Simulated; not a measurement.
# Energy along a hop: Cu_i in SrClF

A Cu interstitial in SrClF (P4/nmm), in a supercell of 48 atoms with charge +1. A path for a Cu atom between two relaxed sites was found by the nudged elastic band method with five images, the highest of which climbs to the saddle (LDA). Points are images; the line only guides the eye.

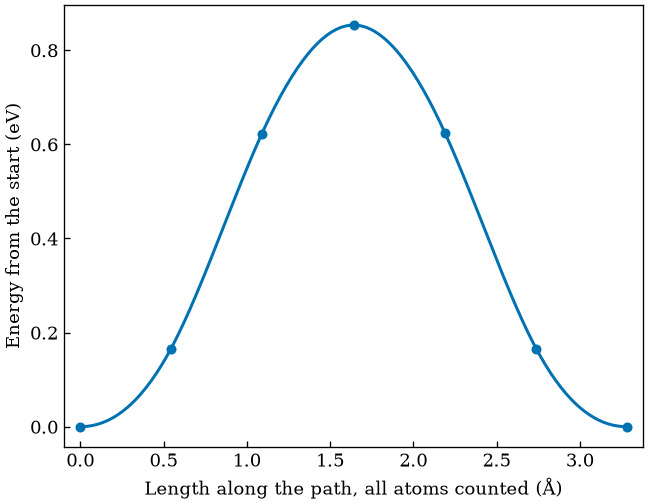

The barrier is 0.85 eV, the same both ways to within 0.01 eV. At the highest image the moving Cu atom is 2.03 Å from its nearest neighbour, a Cl atom, against 2.23 Å at the start. With an assumed attempt frequency of 10¹³ per second, that means about 0.046 hops per second at 300 K. No image-charge correction is applied; it largely cancels along a path at fixed charge. Whether SrClF takes this structure at room conditions isn't tested here.

Values given without a source come from calculations.

Measured cost: 8.3 min on 4 threads of Intel Xeon 6975P-C (Granite Rapids), shared host (nudged elastic band, LDA, Sr16CuCl16F16, 49 atoms, charge +1, k-mesh 1×1×1, cutoff 420 eV).
